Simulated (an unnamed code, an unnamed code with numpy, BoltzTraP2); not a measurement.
## KCl: Seebeck coefficient, 600 K against p-type doping, fitted and tested on a withheld row

System: KCl, 1 K and 1 Cl in the cell, space group Pm-3m. Cell as run: a = 3.636, b = 3.636, c = 3.636 Å, angles 90.0, 90.0, 90.0°, 2 atoms. From the study “Band extrema and thermoelectric coefficients of KCl”.

Method: DFT LDA, scalar-relativistic, plane waves, PAW (unnamed code). Settings shared by all rows: cutoff 420 eV. Semilocal functionals usually give gaps that are too small, and light masses that are too light along with them.

Boltzmann transport in rigid bands with a constant relaxation time, without phonon drag. Mean of the diagonal.

Computed values, one withheld:

| p-type doping (cm⁻³) | Seebeck coefficient, 600 K (μV/K) |
| --- | --- |
| 1.000e17 | 992.1 |
| 1.000e18 | 793.7 |
| 3.000e18 | 699.0 |
| 1.000e19 | 595.4 |
| 3.000e19 | ? |
| 1.000e20 | 399.0 |
| 3.000e20 | 308.5 |
| 1.000e21 | 218.0 |

Q: Choose a law, fit it, and give the withheld Seebeck coefficient, 600 K (p-type doping = 3.000e19 cm⁻³).

**Law.** For a non-degenerate semiconductor the Seebeck coefficient moves by (k/e) ln 10 = 198 μV/K for each decade of carriers, a straight line in log10 n. Only rows with |S| over 200 μV/K (a picked bound, near the onset of degeneracy) and past any maximum of |S| are used. In symbols, S = c0 + c1 log10 n, with Seebeck coefficient, 600 K in μV/K.

**Fit.** Least squares on 7 rows: the means are 19.1363 for log10 n and 572.243 for the value; the sums about the means are Sxx = 12.325 and Sxy = -2398.74. So c1 = Sxy/Sxx = -194.623 and c0 = 572.243 − c1 × 19.1363 = 4296.61.

| p-type doping (cm⁻³) | log10 n | computed | fit | computed − fit |
| --- | --- | --- | --- | --- |
| 1.000e17 | 17 | 992.1 | 988.02 | 4.08 |
| 1.000e18 | 18 | 793.7 | 793.40 | 0.30 |
| 3.000e18 | 18.477 | 699.0 | 700.56 | -1.56 |
| 1.000e19 | 19 | 595.4 | 598.77 | -3.37 |
| 1.000e20 | 20 | 399.0 | 404.15 | -5.15 |
| 3.000e20 | 20.477 | 308.5 | 311.31 | -2.81 |
| 1.000e21 | 21 | 218.0 | 209.53 | 8.47 |

The slope is -195 μV/K a decade, 98 % of the non-degenerate 198.

**Prediction.** At p-type doping = 3.000e19 cm⁻³, log10 n = 19.477, so the law predicts 505.94 μV/K. The computed value is 501.2 μV/K, 4.74 below the prediction (0.9 % of it). The row lies between fitted rows, so this is an interpolation. The miss is about equal to the rms residual of the fit, 4.42.

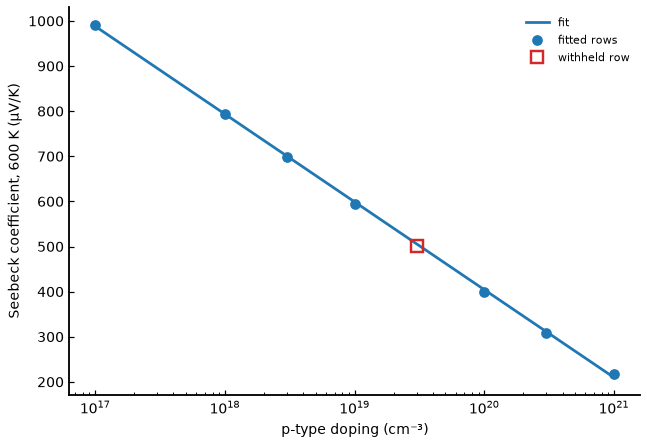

The rows, the fitted law and the withheld row.

Wall times in the study that this comes from, which may hold more runs than are used here (unnamed code, LDA, KCl, 2 atoms, k-mesh 6×6×6, cutoff 420 eV), all on 2 threads of Arm Neoverse V1, shared host:

| run | dense mesh | runs | wall time |
| --- | --- | --- | --- |
| SCF | – | 2 | 0.52 to 0.54 s each |
| cell relaxation | – | 3 | 1.1 to 3.5 s each |
| SCF, dense-mesh levels and bands, from a saved state | 18×18×18 | 1 | 3.2 s |
| SCF and states at listed k-points, from a saved state | – | 1 | 3.1 s |

[Hosts, paths, dates, database ids (printed as entryN), source tags and the programs' standing remarks are cut or masked in the printed files.]
